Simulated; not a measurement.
Geometry relaxation, with input and output: C₂H₈AlFS

The run: geometry relaxation of C₂H₈AlFS. Method and program: RKS PBE0-D4/def2-TZVP.

The geometry is a transition state displaced along its imaginary mode. The reaction was set up to form Al1–S6 and F2–H5 and to break Al1–F2 and H5–S6 (atoms counted from 1 in the order of the input); sticks are drawn by distance alone. Figures and captions count atoms from 1; the log counts them from 0 in places.

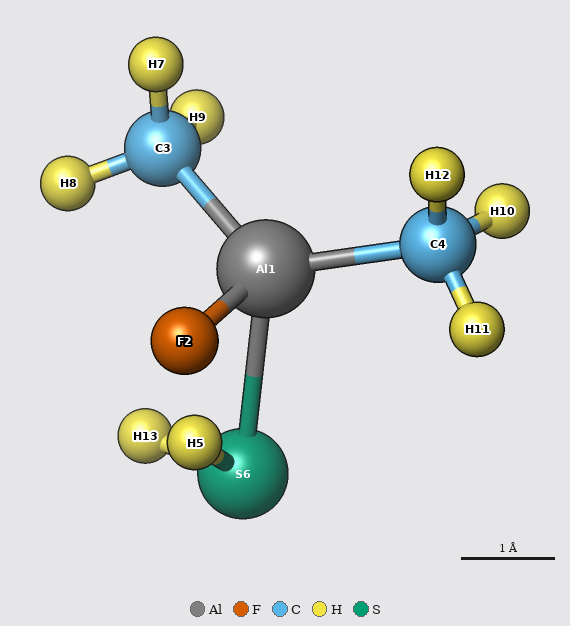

*The structure as given in the input (ball-and-stick view, seen at a tilt; atoms are numbered from 1 in the order of the input). Sticks mark near contacts.*

## Key numbers

- outcome: converged
- total energy: −22347.3047 eV
- mean-field energy: −22347.0792 eV
- dispersion energy: −0.2256 eV
- SCF solution under orbital rotations: stable
- largest force (length of the vector) at the end: 0.002 eV/Å
- dipole moment: 3.05 D
- hardware: 8 threads of Arm Neoverse V1, 23 GiB of memory available, shared host
- wall time: 72 s (CPU time 8.5 min)
- peak memory: 0.67 GiB

## Input file
```yaml
crystal:
  periodic: [false, false, false]
  atoms:
    - {symbol: Al, position_ang: [0.218925, 0.052641, 0.064771]}
    - {symbol: F, position_ang: [1.286879, 1.288380, 0.406896]}
    - {symbol: C, position_ang: [-0.528954, 0.251485, -1.732939]}
    - {symbol: C, position_ang: [0.804891, -1.619307, 0.887670]}
    - {symbol: H, position_ang: [0.148468, 1.696063, 1.259245]}
    - {symbol: S, position_ang: [-1.108366, 1.337777, 1.662439]}
    - {symbol: H, position_ang: [0.228393, -0.109781, -2.450654]}
    - {symbol: H, position_ang: [-0.714399, 1.308404, -1.967726]}
    - {symbol: H, position_ang: [-1.456011, -0.307276, -1.944970]}
    - {symbol: H, position_ang: [0.097840, -2.451540, 0.855036]}
    - {symbol: H, position_ang: [1.094624, -1.468784, 1.934142]}
    - {symbol: H, position_ang: [1.706724, -1.944226, 0.352291]}
    - {symbol: H, position_ang: [-1.779314, 1.966164, 0.673699]}
basis:
  gaussian: {orbitals: def2-TZVP}
hamiltonian: {xc: pbe0, dispersion: d4}
relax: {f_tol: 0.005, max_steps: 200}
```

Command:
```bash
dft run in.yaml --threads 8 --pin off --events-out ev --progress --plain --max-ram 19148MiB
```

## What the program printed
```
Functional definition: PBE0
  name "PBE0"
  cite "Adamo & Barone, J. Chem. Phys. 110, 6158 (1999) doi:10.1063/1.478522"
  cite "Perdew, Burke & Ernzerhof, Phys. Rev. Lett. 77, 3865 (1996) doi:10.1103/PhysRevLett.77.3865"
  parent pbe
  parameter a = 0.25
  parameter kappa = 0.804
  parameter beta = 0.06672455060314922
  exchange = (1 - a)*pbe_x(kappa = kappa, mu = beta*pi^2/3) + a*exact_x
  correlation = pbe_c(beta = beta)
1418 factors; their error is unknown
mean field evaluation 1: about -22333.9564 eV, gradient 7.7e1 eV
mean field evaluation 2: about -22327.7668 eV, gradient 9.0e1 eV
mean field evaluation 4: about -22346.4867 eV, gradient 5.2e0 eV
mean field evaluation 8: about -22346.5331 eV, gradient 4.6e-2 eV
mean field evaluation 16: about -22346.5698 eV, gradient 6.4e-5 eV
mean field -22346.56981764 eV, -821.2212937491 hartree, gradient 6.4e-5 eV, S^2 0.000000; 0 other end points of the search recorded, 0 dependent functions left out
the calculation of the forces begins
reference -22346.56985178 eV, -821.2212950039 hartree; 29, 29 occupied and 186, 186 virtual orbitals, 1418 factors
relax step   1: F+E_penalty+E_count = -22346.79634546 eV  Δ(F+E_penalty+E_count) = +0.000e0 eV  max|allowed force component| = 1.709e0 eV/Å  Δτ_max = 0.0000 Å  (27 SCF iters, accepted)
these checks for a lower state are left out or cut short: starts, cluster_reference, orbital_swaps, neighbouring_geometries, increment
1418 factors; their error is unknown
mean field -22346.74591487 eV, -821.2277652031 hartree, gradient 2.1e-5 eV, S^2 0.000000; 0 other end points of the search recorded, 0 dependent functions left out
[... from here on the field's lines of each further geometry are left out, up to the last ...]
relax step   2: F+E_penalty+E_count = -22346.97075995 eV  Δ(F+E_penalty+E_count) = -1.744e-1 eV  max|allowed force component| = 9.858e-1 eV/Å  Δτ_max = 0.1652 Å  (29 SCF iters, accepted)
relax step   3: F+E_penalty+E_count = -22347.09876712 eV  Δ(F+E_penalty+E_count) = -1.280e-1 eV  max|allowed force component| = 9.303e-1 eV/Å  Δτ_max = 0.1524 Å  (30 SCF iters, accepted)
relax step   4: F+E_penalty+E_count = -22347.21398763 eV  Δ(F+E_penalty+E_count) = -1.152e-1 eV  max|allowed force component| = 2.928e-1 eV/Å  Δτ_max = 0.1999 Å  (30 SCF iters, accepted)
relax step   5: F+E_penalty+E_count = -22347.24496272 eV  Δ(F+E_penalty+E_count) = -3.098e-2 eV  max|allowed force component| = 3.793e-1 eV/Å  Δτ_max = 0.1999 Å  (30 SCF iters, accepted)
relax step   6: F+E_penalty+E_count = -22347.26838144 eV  Δ(F+E_penalty+E_count) = -2.342e-2 eV  max|allowed force component| = 5.632e-1 eV/Å  Δτ_max = 0.1967 Å  (30 SCF iters, accepted)
relax step   7: F+E_penalty+E_count = -22347.28447816 eV  Δ(F+E_penalty+E_count) = -1.610e-2 eV  max|allowed force component| = 2.073e-1 eV/Å  Δτ_max = 0.0707 Å  (31 SCF iters, accepted)
relax step   8: F+E_penalty+E_count = -22347.28832388 eV  Δ(F+E_penalty+E_count) = -3.846e-3 eV  max|allowed force component| = 5.531e-2 eV/Å  Δτ_max = 0.0564 Å  (30 SCF iters, accepted)
relax step   9: F+E_penalty+E_count = -22347.29112032 eV  Δ(F+E_penalty+E_count) = -2.796e-3 eV  max|allowed force component| = 8.428e-2 eV/Å  Δτ_max = 0.0847 Å  (30 SCF iters, accepted)
relax step  10: F+E_penalty+E_count = -22347.29251247 eV  Δ(F+E_penalty+E_count) = -1.392e-3 eV  max|allowed force component| = 1.628e-1 eV/Å  Δτ_max = 0.0693 Å  (30 SCF iters, accepted)
relax step  11: F+E_penalty+E_count = -22347.29429912 eV  Δ(F+E_penalty+E_count) = -1.787e-3 eV  max|allowed force component| = 1.539e-1 eV/Å  Δτ_max = 0.0671 Å  (30 SCF iters, accepted)
relax step  12: F+E_penalty+E_count = -22347.29613248 eV  Δ(F+E_penalty+E_count) = -1.833e-3 eV  max|allowed force component| = 2.260e-1 eV/Å  Δτ_max = 0.0997 Å  (30 SCF iters, accepted)
relax step  13: F+E_penalty+E_count = -22347.29795625 eV  Δ(F+E_penalty+E_count) = -1.824e-3 eV  max|allowed force component| = 1.895e-1 eV/Å  Δτ_max = 0.0611 Å  (30 SCF iters, accepted)
relax step  14: F+E_penalty+E_count = -22347.29958335 eV  Δ(F+E_penalty+E_count) = -1.627e-3 eV  max|allowed force component| = 1.807e-1 eV/Å  Δτ_max = 0.0924 Å  (30 SCF iters, accepted)
relax step  15: F+E_penalty+E_count = -22347.30087788 eV  Δ(F+E_penalty+E_count) = -1.295e-3 eV  max|allowed force component| = 1.699e-1 eV/Å  Δτ_max = 0.0688 Å  (30 SCF iters, accepted)
relax step  16: F+E_penalty+E_count = -22347.30218328 eV  Δ(F+E_penalty+E_count) = -1.305e-3 eV  max|allowed force component| = 1.308e-1 eV/Å  Δτ_max = 0.0718 Å  (30 SCF iters, accepted)
relax step  17: F+E_penalty+E_count = -22347.30306631 eV  Δ(F+E_penalty+E_count) = -8.830e-4 eV  max|allowed force component| = 9.529e-2 eV/Å  Δτ_max = 0.0646 Å  (30 SCF iters, accepted)
relax step  18: F+E_penalty+E_count = -22347.30375522 eV  Δ(F+E_penalty+E_count) = -6.889e-4 eV  max|allowed force component| = 6.962e-2 eV/Å  Δτ_max = 0.0703 Å  (30 SCF iters, accepted)
relax step  19: F+E_penalty+E_count = -22347.30124659 eV  Δ(F+E_penalty+E_count) = +2.509e-3 eV  max|allowed force component| = 3.158e-1 eV/Å  Δτ_max = 0.0209 Å  (31 SCF iters, rejected (line search))
relax step  20: F+E_penalty+E_count = -22347.30406550 eV  Δ(F+E_penalty+E_count) = -3.103e-4 eV  max|allowed force component| = 1.237e-2 eV/Å  Δτ_max = 0.0102 Å  (32 SCF iters, accepted)
relax step  21: F+E_penalty+E_count = -22347.30434405 eV  Δ(F+E_penalty+E_count) = -2.786e-4 eV  max|allowed force component| = 2.871e-2 eV/Å  Δτ_max = 0.0483 Å  (30 SCF iters, accepted)
relax step  22: F+E_penalty+E_count = -22347.30446612 eV  Δ(F+E_penalty+E_count) = -1.221e-4 eV  max|allowed force component| = 5.290e-2 eV/Å  Δτ_max = 0.0471 Å  (30 SCF iters, accepted)
relax step  23: F+E_penalty+E_count = -22347.30457449 eV  Δ(F+E_penalty+E_count) = -1.084e-4 eV  max|allowed force component| = 2.302e-2 eV/Å  Δτ_max = 0.0088 Å  (32 SCF iters, accepted)
relax step  24: F+E_penalty+E_count = -22347.30462882 eV  Δ(F+E_penalty+E_count) = -5.433e-5 eV  max|allowed force component| = 1.232e-2 eV/Å  Δτ_max = 0.0177 Å  (31 SCF iters, accepted)
relax step  25: F+E_penalty+E_count = -22347.30467082 eV  Δ(F+E_penalty+E_count) = -4.200e-5 eV  max|allowed force component| = 7.210e-3 eV/Å  Δτ_max = 0.0167 Å  (31 SCF iters, accepted)
relax step  26: F+E_penalty+E_count = -22347.30468057 eV  Δ(F+E_penalty+E_count) = -9.748e-6 eV  max|allowed force component| = 1.103e-2 eV/Å  Δτ_max = 0.0093 Å  (31 SCF iters, accepted)
relax step  27: F+E_penalty+E_count = -22347.30469287 eV  Δ(F+E_penalty+E_count) = -1.230e-5 eV  max|allowed force component| = 5.077e-3 eV/Å  Δτ_max = 0.0065 Å  (32 SCF iters, accepted)
the calculation of the forces begins
reference -22347.07915654 eV, -821.2400116085 hartree; 29, 29 occupied and 186, 186 virtual orbitals, 1418 factors
relax step  28: F+E_penalty+E_count = -22347.30469940 eV  Δ(F+E_penalty+E_count) = -6.534e-6 eV  max|allowed force component| = 1.756e-3 eV/Å  Δτ_max = 0.0033 Å  (24 SCF iters, accepted)
1418 factors; their error is unknown
mean field evaluation 224: about -22347.0791 eV, gradient 4.9e-5 eV
```

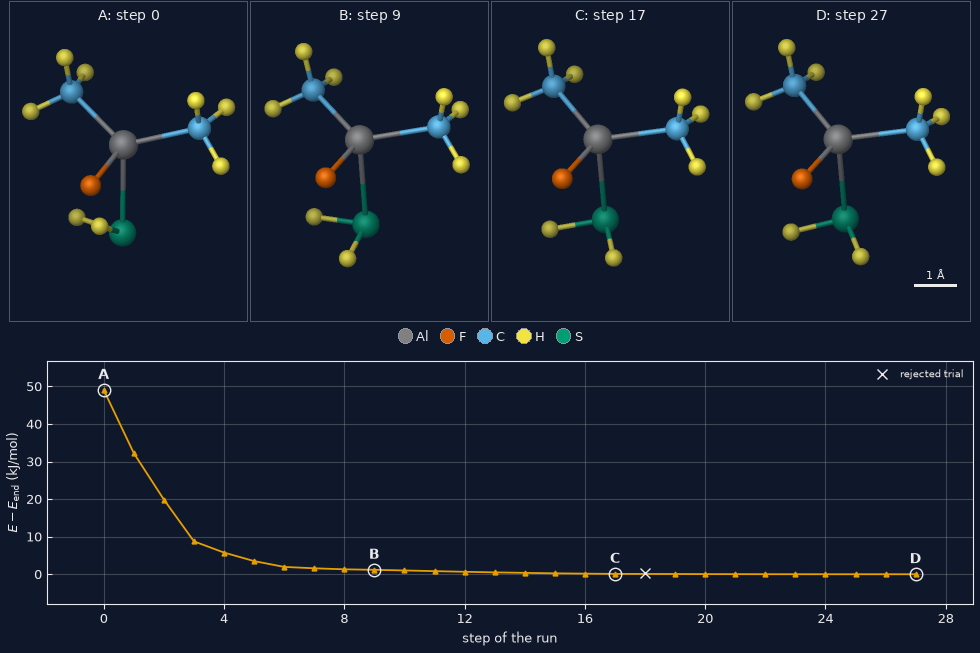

*Frames of the relaxation (ball-and-stick view, seen at a tilt) above the curves, on which the letters mark them (the first geometry is step 0 here and step 1 in the log).*

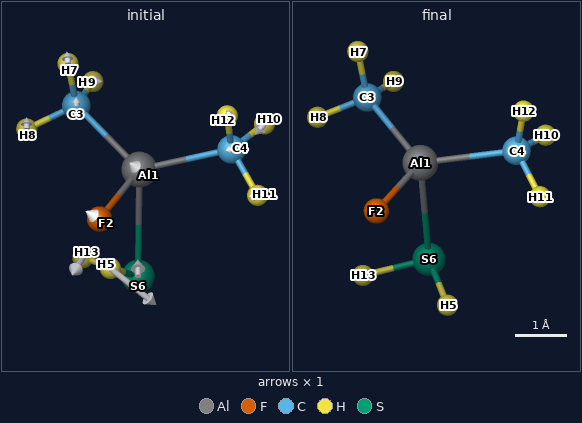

*Before (left) and after (right) the relaxation, at one scale (ball-and-stick view, seen at a tilt). The white arrows give the displacements, at true length.*

The atom that moves furthest after the best rigid fit is H5 (1.30 Å). Largest moves by element: H 1.30 Å, S 0.43 Å, F 0.38 Å, Al 0.33 Å, C 0.16 Å. Distances before and after: Al1–S6 2.443 → 2.586 Å, H5–S6 1.368 → 1.344 Å, Al1–F2 1.669 → 1.679 Å, C3–H7 1.104 → 1.096 Å. Among the angles that change: Al1–S6–H5 56.3° → 92.9°, F2–Al1–S6 79.9° → 92.8°, C3–Al1–S6 109.9° → 99.5°. Over 27 geometry steps the energy falls by 49.0 kJ/mol. Largest force component: 1.7 eV/Å at the start, 0.0018 eV/Å at the end. The line search rejected the trial step at point 18 (counted from 0) and went back. (Atoms are counted from 1 in the order of the input.)

```
mean field -22347.07912110 eV, -821.2400103062 hartree, gradient 1.5e-5 eV, S^2 0.000000; 1 other end points of the search recorded, 0 dependent functions left out
the calculation of the forces begins
reference -22347.07915654 eV, -821.2400116085 hartree; 29, 29 occupied and 186, 186 virtual orbitals, 1418 factors
Total energy: -22347.30473484 eV, -821.2483014583 hartree
Atom 0 at     0.462999     0.123247    -0.155009 Å, force     0.001691     0.001756     0.000132 eV/Å
Atom 1 at     1.527798     1.398469     0.087951 Å, force    -0.001521    -0.001398    -0.000108 eV/Å
Atom 2 at    -0.503735     0.130361    -1.855065 Å, force    -0.001004    -0.001495    -0.000788 eV/Å
Atom 3 at     0.835237    -1.504828     0.862504 Å, force     0.000256    -0.001707     0.000638 eV/Å
Atom 4 at    -0.456747     1.458877     2.337984 Å, force    -0.000085    -0.000253    -0.001197 eV/Å
Atom 5 at    -1.342779     1.175968     1.367533 Å, force     0.000724     0.001615    -0.000625 eV/Å
Atom 6 at     0.117575    -0.289089    -2.653942 Å, force    -0.000414     0.001334     0.001500 eV/Å
Atom 7 at    -0.787108     1.137872    -2.174371 Å, force    -0.000086    -0.000453     0.000147 eV/Å
Atom 8 at    -1.414026    -0.476506    -1.813929 Å, force     0.001030     0.001059    -0.000310 eV/Å
Atom 9 at    -0.046341    -2.148291     0.948118 Å, force     0.001192     0.000734     0.000184 eV/Å
Atom 10 at     1.197126    -1.296265     1.873912 Å, force    -0.000352    -0.000139    -0.001169 eV/Å
Atom 11 at     1.611379    -2.099069     0.367910 Å, force    -0.000828    -0.000003     0.000780 eV/Å
Atom 12 at    -1.201678     2.389255     0.806305 Å, force    -0.000601    -0.001048     0.000816 eV/Å
Dipole moment:    -0.494969     0.179696     0.353774 e Å
```

## Trajectory as extended XYZ (Å, eV, eV/Å), 8 of the 28 frames kept, from step=1 to step=28
```
13
Properties=species:S:1:pos:R:3:forces:R:3 step=1 energy=-22346.79634
Al    0.2189    0.0526    0.0648   -0.5936  -1.6881  -0.8143
F     1.2869    1.2884    0.4069    1.7091   0.8957  -0.2026
C    -0.5290    0.2515   -1.7329   -0.1595  -0.1099  -0.1295
C     0.8049   -1.6193    0.8877    0.0171   0.0557   0.0352
H     0.1485    1.6961    1.2592    0.0995   0.9398   0.2520
S    -1.1084    1.3378    1.6624   -1.3741  -0.2618   0.5670
H     0.2284   -0.1098   -2.4507   -0.1851   0.1125   0.1250
H    -0.7144    1.3084   -1.9677    0.0245  -0.1265  -0.0320
H    -1.4560   -0.3073   -1.9450    0.2759   0.1418   0.1297
H     0.0978   -2.4515    0.8550   -0.0514   0.0511  -0.0296
H     1.0946   -1.4688    1.9341   -0.0010  -0.0327  -0.0571
H     1.7067   -1.9442    0.3523   -0.0162  -0.0268   0.0551
H    -1.7793    1.9662    0.6737    0.2548   0.0493   0.1009
13
Properties=species:S:1:pos:R:3:forces:R:3 step=5 energy=-22347.24496
Al    0.4004    0.0940   -0.0006    0.3793  -0.1381  -0.3039
F     1.5270    1.3204    0.2849    0.0013   0.0126   0.0195
C    -0.4910    0.1953   -1.7337   -0.1398   0.0931   0.0480
C     0.8143   -1.6242    0.8159   -0.0508   0.0250   0.2373
H    -0.0779    2.0863    1.6702   -0.1144   0.0229   0.0681
S    -1.1539    1.2706    1.6392    0.0681  -0.0732   0.1450
H     0.1867   -0.1482   -2.5235   -0.0017   0.0132   0.0349
H    -0.7975    1.2132   -1.9955   -0.0129  -0.0303  -0.0494
H    -1.3758   -0.4478   -1.7735   -0.0251   0.0171  -0.0383
H    -0.0074   -2.3354    0.6953   -0.0186  -0.0411   0.0204
H     1.0175   -1.5278    1.8888    0.0147  -0.0757  -0.0484
H     1.7017   -2.0761    0.3605   -0.0059   0.0404  -0.0119
H    -1.7445    1.9798    0.6719   -0.0943   0.1341  -0.1211
13
Properties=species:S:1:pos:R:3:forces:R:3 step=9 energy=-22347.29112
Al    0.5074    0.0724   -0.0793    0.0559   0.0688   0.0157
F     1.6407    1.2859    0.1915   -0.0393  -0.0354  -0.0048
C    -0.4967    0.2071   -1.7516    0.0136  -0.0203  -0.0455
C     0.8362   -1.6195    0.8388    0.0084  -0.0207   0.0129
H    -0.2469    2.0893    1.9040   -0.0346  -0.0440  -0.0195
S    -1.1871    1.1943    1.5450   -0.0256   0.0843  -0.0397
H     0.1106   -0.1569   -2.5886   -0.0193   0.0019   0.0101
H    -0.7813    1.2347   -1.9979    0.0065  -0.0007   0.0089
H    -1.4070   -0.4010   -1.7390   -0.0068   0.0045   0.0024
H    -0.0223   -2.2950    0.7663    0.0055   0.0025   0.0081
H     1.0699   -1.4915    1.9005   -0.0018   0.0091  -0.0186
H     1.6902   -2.1398    0.3907   -0.0139   0.0022   0.0016
H    -1.7139    2.0201    0.6197    0.0514  -0.0520   0.0684
13
Properties=species:S:1:pos:R:3:forces:R:3 step=13 energy=-22347.29796
Al    0.4946    0.0848   -0.1067   -0.0336   0.0062   0.0054
F     1.5823    1.3317    0.1762    0.0282   0.0129  -0.0050
C    -0.4977    0.1848   -1.7899    0.0007   0.0053  -0.0175
C     0.8469   -1.5841    0.8466    0.0037  -0.0078   0.0169
H    -0.3017    1.8685    2.0933   -0.1222  -0.1004  -0.0778
S    -1.2666    1.1519    1.4756    0.0772   0.1895  -0.0003
H     0.0857   -0.2400   -2.6143   -0.0074   0.0008   0.0070
H    -0.7336    1.2164   -2.0714    0.0037  -0.0217   0.0024
H    -1.4378   -0.3759   -1.7502    0.0092   0.0050  -0.0007
H    -0.0245   -2.2473    0.8525    0.0133   0.0134  -0.0014
H     1.1449   -1.4158    1.8867   -0.0017  -0.0065  -0.0202
H     1.6645   -2.1371    0.3710   -0.0081   0.0019   0.0050
H    -1.5573    2.1622    0.6304    0.0369  -0.0986   0.0861
13
Properties=species:S:1:pos:R:3:forces:R:3 step=16 energy=-22347.30218
Al    0.4764    0.1025   -0.1256   -0.0106   0.0173  -0.0057
F     1.5534    1.3635    0.1409   -0.0026  -0.0075  -0.0028
C    -0.5035    0.1588   -1.8179    0.0085  -0.0105  -0.0055
C     0.8424   -1.5500    0.8522    0.0006   0.0031   0.0054
H    -0.3452    1.6871    2.2148   -0.0894  -0.0451  -0.0620
S    -1.3072    1.1580    1.4312    0.0810   0.1308   0.0048
H     0.0944   -0.2763   -2.6263   -0.0011   0.0014   0.0010
H    -0.7511    1.1793   -2.1252   -0.0014   0.0019   0.0001
H    -1.4354   -0.4145   -1.7756    0.0006   0.0019   0.0027
H    -0.0252   -2.2170    0.8711   -0.0010  -0.0009  -0.0002
H     1.1473   -1.3694    1.8874    0.0023   0.0016   0.0018
H     1.6590   -2.1052    0.3779   -0.0019  -0.0014  -0.0023
H    -1.4057    2.2832    0.6950    0.0151  -0.0926   0.0626
13
Properties=species:S:1:pos:R:3:forces:R:3 step=20 energy=-22347.30407
Al    0.4709    0.1125   -0.1422   -0.0043  -0.0124  -0.0053
F     1.5463    1.3764    0.1090    0.0040   0.0106   0.0035
C    -0.5041    0.1447   -1.8376   -0.0037   0.0039   0.0002
C     0.8397   -1.5278    0.8568   -0.0025   0.0006   0.0063
H    -0.3965    1.5790    2.2826   -0.0018  -0.0033   0.0007
S    -1.3225    1.1611    1.4022    0.0026   0.0041  -0.0035
H     0.0974   -0.2966   -2.6398    0.0009   0.0005   0.0039
H    -0.7547    1.1613   -2.1561   -0.0020  -0.0035  -0.0014
H    -1.4344   -0.4308   -1.7906    0.0023   0.0009  -0.0004
H    -0.0303   -2.1910    0.8976    0.0036   0.0049   0.0004
H     1.1595   -1.3321    1.8850   -0.0002  -0.0021  -0.0054
H     1.6472   -2.0947    0.3805   -0.0036   0.0021   0.0004
H    -1.3187    2.3380    0.7526    0.0046  -0.0063   0.0004
13
Properties=species:S:1:pos:R:3:forces:R:3 step=24 energy=-22347.30463
Al    0.4638    0.1210   -0.1530    0.0068   0.0042   0.0072
F     1.5293    1.3954    0.0927   -0.0015  -0.0041  -0.0032
C    -0.5054    0.1331   -1.8517   -0.0016   0.0009   0.0022
C     0.8373   -1.5094    0.8604    0.0018   0.0004  -0.0016
H    -0.4458    1.4832    2.3310    0.0081  -0.0011   0.0036
S    -1.3376    1.1725    1.3749   -0.0123  -0.0077  -0.0026
H     0.1082   -0.3006   -2.6489    0.0010   0.0008  -0.0009
H    -0.7734    1.1432   -2.1760   -0.0001  -0.0002  -0.0003
H    -1.4249   -0.4593   -1.8063    0.0001  -0.0010  -0.0001
H    -0.0387   -2.1623    0.9287   -0.0014  -0.0011   0.0003
H     1.1814   -1.3037    1.8785    0.0003   0.0016   0.0004
H     1.6274   -2.0923    0.3746   -0.0012  -0.0009  -0.0010
H    -1.2217    2.3792    0.7950    0.0001   0.0081  -0.0040
13
Properties=species:S:1:pos:R:3:forces:R:3 step=28 energy=-22347.30470
Al    0.4630    0.1232   -0.1550    0.0017   0.0018   0.0001
F     1.5278    1.3985    0.0880   -0.0015  -0.0014  -0.0001
C    -0.5037    0.1304   -1.8551   -0.0010  -0.0015  -0.0008
C     0.8352   -1.5048    0.8625    0.0003  -0.0017   0.0006
H    -0.4567    1.4589    2.3380   -0.0001  -0.0003  -0.0012
S    -1.3428    1.1760    1.3675    0.0007   0.0016  -0.0006
H     0.1176   -0.2891   -2.6539   -0.0004   0.0013   0.0015
H    -0.7871    1.1379   -2.1744   -0.0001  -0.0005   0.0001
H    -1.4140   -0.4765   -1.8139    0.0010   0.0011  -0.0003
H    -0.0463   -2.1483    0.9481    0.0012   0.0007   0.0002
H     1.1971   -1.2963    1.8739   -0.0004  -0.0001  -0.0012
H     1.6114   -2.0991    0.3679   -0.0008   0.0000   0.0008
H    -1.2017    2.3893    0.8063   -0.0006  -0.0010   0.0008
```

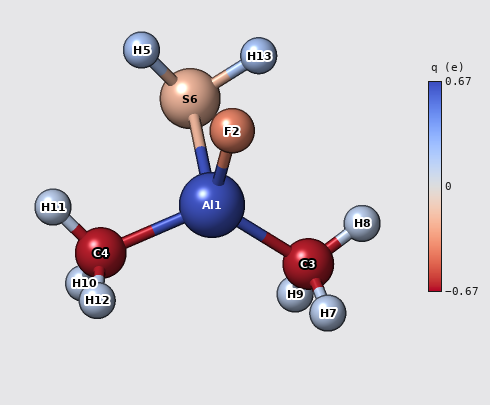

*Mulliken charges, as the colour of each atom (ball-and-stick view, seen at a tilt; atoms are numbered from 1 in the order of the input).*

By element: Al +0.64, F −0.38, C −0.64, H +0.13 to +0.21 and S −0.21 e.
